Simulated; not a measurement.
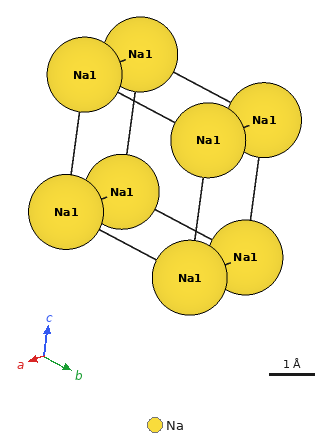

Figure 1. The structure as given in the input (spheres-only view of the cell of the calculation, seen slightly off an axis; atoms are numbered from 1 in the order of the input).

Single-point calculation of Na

System: Na (Im-3m, 1 atom in the cell).
Method: DFT PBE, scalar-relativistic, plane waves, PAW, no spin polarisation.

The structure derives from an entry of the Crystallography Open Database. Figures and captions count atoms from 1; the log counts them from 0 in places.

Input:
```yaml
crystal:
  lattice:
    - [-1.8088840207, 1.8088840207, 1.8088840207]
    - [1.8088840207, -1.8088840207, 1.8088840207]
    - [1.8088840207, 1.8088840207, -1.8088840207]
  atoms:
    - { symbol: Na, position: [0.0, 0.0, 0.0] }
basis:
  ecutwfc: 420
  ecutrho_ratio: 4
kpoints:
  mp_grid: { grid: [18, 18, 18] }
hamiltonian:
  xc: pbe
scf:
  occupations: { method: gaussian, width: 0.05 }
output:
  forces: true
  stress: true
  eigenvalues: true
```

Launched with:
```bash
dft run input.yaml --threads 1 --pin off --max-ram 2560MiB --backend cpu --events-out ev --progress --plain --runs-dir out
```

The program's output:
```
Engine: dft, aarch64-unknown-linux-gnu
Pseudopotentials: kind: paw
Pseudopotential: Na, paw, valence charge 9, recommended cutoff 420 eV (normal), Na.paw
Functional definition: PBE
  parameter kappa = 0.804
  parameter beta = 0.06672455060314922
  exchange = pbe_x(kappa = kappa, mu = beta*pi^2/3)
  correlation = pbe_c(beta = beta)
Crystal: 1 atoms, lattice volume = 23.675 Å³
Basis set: ecut = 420 eV, 459 PW (Γ), exchange–correlation on 48×48×48 points (8 copies of the dense FFT grid, shifted against one another)
Bands: 9, of which v1, the nominal top of the filled ones, is band 5 counted from 1 (4 counted from 0)
Symmetry: 48 space group operations
Space group: Im-3m (ITA 229), of the structure as read, at distance tolerance 2.9e-5 Å
k-points: 195 of 5832
Non-local potential: Na, projectors of the file, l = 0: 3, l = 1: 2, l = 2: 1
PAW form: soft (Blöchl's): semilocal exchange-correlation on the pseudo side does not see the compensation charge
PAW one-centre angular grid: Na, 110 points (default); XC on 64 Gauss nodes
Initial density: superposition of atomic densities (neutral atoms: chi_scale 0, normalization atom), corrected by the library's trained network
Initial wavefunctions: pseudopotential atomic-orbital guess
Functional: x = pbe(κ = 0.804, μ = 0.2195149727645171), c = pbe(β = 0.06672455060314922)
SCF iter   1: F=—  HF=-1486.187248 eV  |F-HF|=—  |Δ(HF+E_count)|=         —  Δρ=4.10e-4  dr2=1.54e-5  ethr=1.77e-3  ⟨swp⟩=5.1  Hψ=11823  notcnv=0
preconditioner: auto → none  [insulator: Δε(μ)=0.128 eV  Ē_g=10.350 eV  σ=0.050 eV  W_gap=0.86  n_scr=0 (ndim 8)  ℏωp=7.6 eV  f_vac=0.000  D(μ)=0.30/eV (n_scr^D=0)  ε∞_Penn≈1.5]
SCF iter   2: F=—  HF=-1486.187141 eV  |F-HF|=—  |Δ(HF+E_count)|=   1.07e-4  Δρ=1.74e-4  dr2=1.90e-6  ethr=1.71e-7  ⟨swp⟩=2.5  Hψ=4332  notcnv=0
SCF iter   3: F=—  HF=-1486.187136 eV  |F-HF|=—  |Δ(HF+E_count)|=   5.21e-6  Δρ=7.06e-5  dr2=5.02e-7  ethr=2.11e-8  ⟨swp⟩=2.0  Hψ=2347  notcnv=0
iter 4 did not close the SCF: its close was put off for the readings that it lacked (scf_convergence_deferred on its scf_iter line)
SCF iter   4: F=-1486.187136 eV  HF=-1486.187136 eV  |F-HF|=2.56e-8  |Δ(HF+E_count)|=   2.64e-7  Δρ=1.45e-5  dr2=1.72e-8  ethr=5.58e-9  ⟨swp⟩=2.0  Hψ=2540  notcnv=0
iter 5 did not close the SCF: its close was put off for the readings that it lacked (scf_convergence_deferred on its scf_iter line)
SCF iter   5: F=-1486.187136 eV  HF=-1486.187136 eV  |F-HF|=2.59e-9  |Δ(HF+E_count)|=   1.42e-8  Δρ=6.05e-6  dr2=3.30e-9  ethr=1.91e-10  ⟨swp⟩=2.0  Hψ=2248  notcnv=0
SCF iter   6: F=-1486.187136 eV  HF=-1486.187136 eV  |F-HF|=2.46e-11  |Δ(HF+E_count)|=   1.18e-9  Δρ=4.81e-7  dr2=1.71e-11  ethr=3.67e-11  ⟨swp⟩=2.0  Hψ=6128  notcnv=0
SCF 1 converged in 6 iterations: F = -1486.187136 eV  dr2 = 1.71e-11
  greatest PAW one-centre occupation: 0.999 electrons in one spin orbital (limit 2), on the Na atom at site 0 (counted from 0), in its partial waves of l = 0
SCF converged after 6 iterations
Free energy (F): -1486.187136 eV
Harris-Foulkes:  -1486.187136 eV  (|F-HF|=2.46e-11)
Internal energy: -1486.186758 eV  (E = F + TS)
E sigma→0 (E₀):  -1486.186947 eV
Entropy (-TS):   -0.000378 eV (-0.378 meV/atom)
Fermi energy:    4.233648 eV
--- Per-component energies (eV) ---
  E_band       = -218.335684
  E_kinetic    = 121.478074
  E_local      = -1303.321768  (includes V_loc(G=0)·N_el)
  E_nonlocal   = 115.581043
  E_hartree    = 468.965820
  E_xc         = -39.119403
  E_vxc        = -50.298759  (∫ρ·V_xc dr)
  E_paw        = -263.124626  (= ΣΔE_a)
  E_vpaw       = -39.705970  (= ΣTr[D̂ρ^β])
  E_aug_tail   = -0.000023  (compensation charges beyond the density's cutoff)
  E_ewald      = -586.645874
  E_smearing   = -0.000378  (= −TS)
  E_closure    = 0.000000  (closes the sum)
  Σ components = -1486.187136   (vs F -1486.187136, Δ=0.00e0)
--- Forces (eV/Å), atoms counted from 1 ---
  atom   1  Na     0.00000000     0.00000000     0.00000000
  max |Σ_I F_I| component: 2.47e-32 eV/Å
--- Stress (GPa, compression-positive) ---
        7.917070      -0.000000      -0.000000
        0.000000       7.917070      -0.000000
        0.000000      -0.000000       7.917070
  P = ⅓ Tr σ = 7.9171 GPa (79.171 kbar)
--- Band table (eV; the first three rows and the last of 195) ---
  k-point 0: bands = ["-48.6728", "-20.5259", "-20.5259", "-20.5259", "-0.1454", "19.1398", "19.1398", "19.1398", "20.4583"]
  k-point 1: bands = ["-48.6724", "-20.5308", "-20.5274", "-20.5259", "-0.0704", "18.2033", "18.6144", "19.0122", "19.8719"]
  k-point 2: bands = ["-48.6710", "-20.5451", "-20.5316", "-20.5260", "0.1536", "16.3872", "17.7248", "18.6974", "19.0845"]
  k-point 194: bands = ["-48.6456", "-20.6336", "-20.6336", "-20.6336", "9.4203", "9.4203", "10.9255", "10.9255", "10.9255"]
```

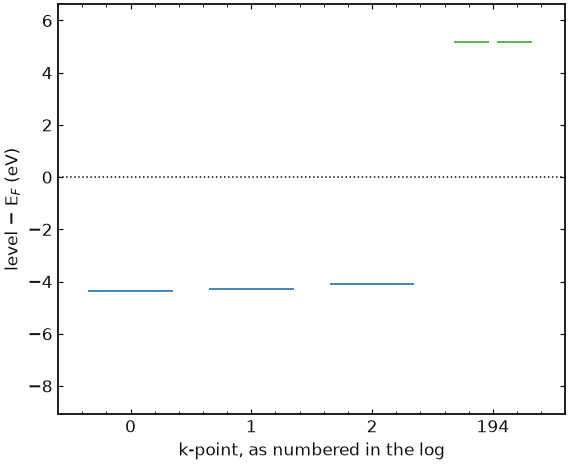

Figure 2. Kohn–Sham levels near the Fermi level (dotted) at the few k-points that the log prints; levels within 0.02 eV of each other stand side by side. The system is metallic on the full mesh.

Key numbers:

| quantity | value |
| --- | --- |
| outcome | converged |
| space group (tolerance 0.01 Å) | Im-3m (229) |
| electrons treated | 9 |
| free energy | −1486.1871 eV |
| Fermi energy | 4.234 eV |
| gap on the k-point mesh | none (metallic) |
| pressure | 7.92 GPa |
| largest force (length of the vector) | under 0.001 eV/Å |
| hardware | 1 thread of Arm Neoverse V1, 112 GiB of memory available, shared host |
| wall time | 2.7 s |
| peak memory | 0.29 GiB |

Notes:

The cell is under a pressure of 7.9 GPa at this level, so it is not at its equilibrium volume.
